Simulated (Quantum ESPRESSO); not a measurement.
# Electron bands of GeSe

Four layers of GeSe, a = 3.820 Å and b = 4.380 Å in the plane. The bands below were calculated in Quantum ESPRESSO with the LDA functional (a plane-wave cutoff of 544 eV and 8 × 6 × 1 k-points). Dots are the computed points. Zero is the top of the valence band.

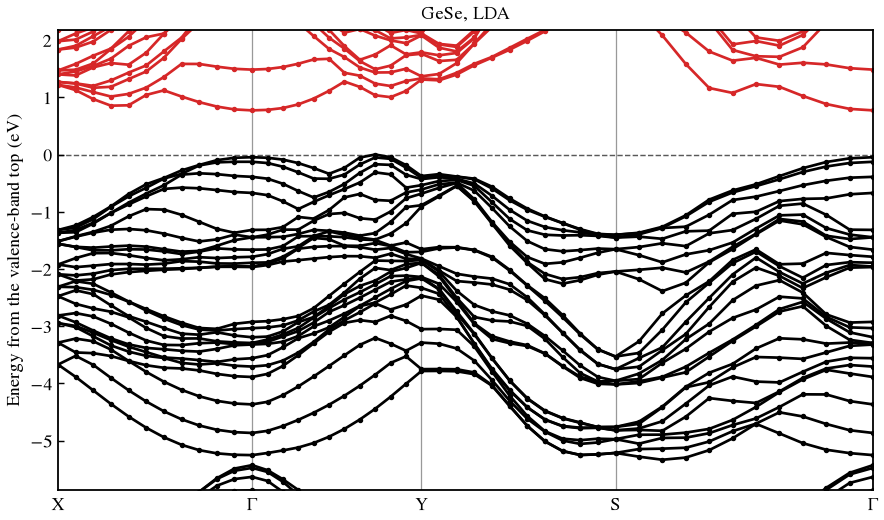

**Where on the path does the valence band peak?** Between Y and Γ (about 27 % of the way from Y).

**Where does the lowest empty state lie?** At Γ.

**Is the gap on this path direct, and how large is it?** Indirect, 0.77 eV; the smallest vertical gap is 0.82 eV.

Gaps from LDA tend to fall short of measured ones, often by a third or more. Spin–orbit coupling isn't included.

Measured cost of this study's runs, whether or not they are used above (Quantum ESPRESSO's pw.x, LDA, GeSe, 16 atoms, cutoff 544.2 eV), all on 8 MPI ranks of Intel Xeon at 2.70GHz, shared host:

| run | k-mesh | wall time |
| --- | --- | --- |
| SCF | 8×6×1 | 3.4 min |
| bands at fixed density | – | 9.2 min |

Each time is that of one step. Some steps read the files of earlier runs, which need not all be listed here.

[This study's Quantum ESPRESSO runs used version 7.5.]
